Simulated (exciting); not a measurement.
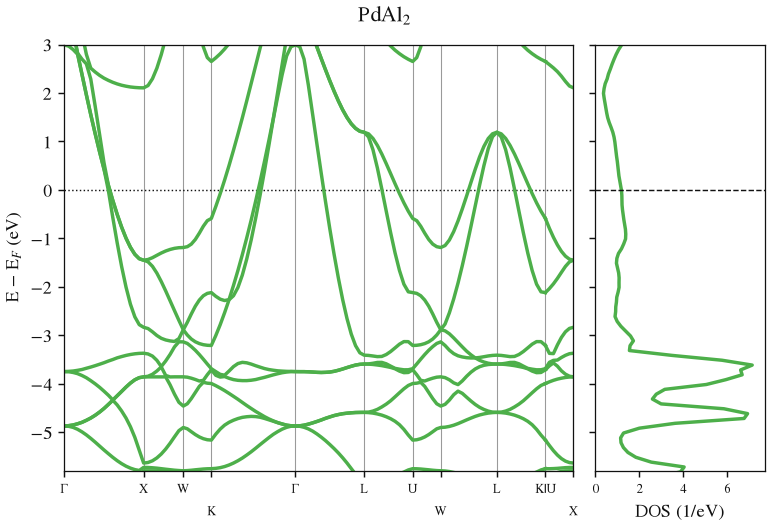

Band structure and density of states. Energies are counted from the Fermi level.

System: fluorite-type PdAl₂, space group Fm-3m, 3 atoms in the primitive cell.

Space group Fm-3m (No. 225). a = 5.899 Å, b = 5.899 Å, c = 5.899 Å, α = 90.00°, β = 90.00°, γ = 90.00°
```tsv
atom	site	symmetry	x	y	z
Pd	4a	m-3m	0.0000	0.0000	0.0000
Al	8c	-43m	0.2500	0.2500	0.7500
```

exciting sodium; LDA with D2 dispersion, all-electron LAPW+lo, shipped species files, valence relativity iora*, no spin polarisation, no spin-orbit coupling, 8×8×8 k mesh, Methfessel-Paxton smearing of 0.027 eV.

Question: Metal, semiconductor or insulator?

Answer: A metal: 3 bands cross the Fermi level along this path.

Question: On which lines of the path do bands cross the Fermi level?

Answer: Bands cross the Fermi level on Γ–X, K–Γ, Γ–L, L–U, W–L and L–K, and not on X–W, W–K, U–W and U–X.

The cell comes from a database of computed structures, and whether it is the stable form of this composition wasn't checked. Bands are joined in order of energy, so crossings between the computed points show as kinks or gaps.

Cost: the LDA+D2 band structure behind this (3 atoms in its input) needed 2 min (wall time) on one thread of Arm Neoverse V1. Command: `OMP_NUM_THREADS=1 exciting_smp`. The host was shared with other jobs.
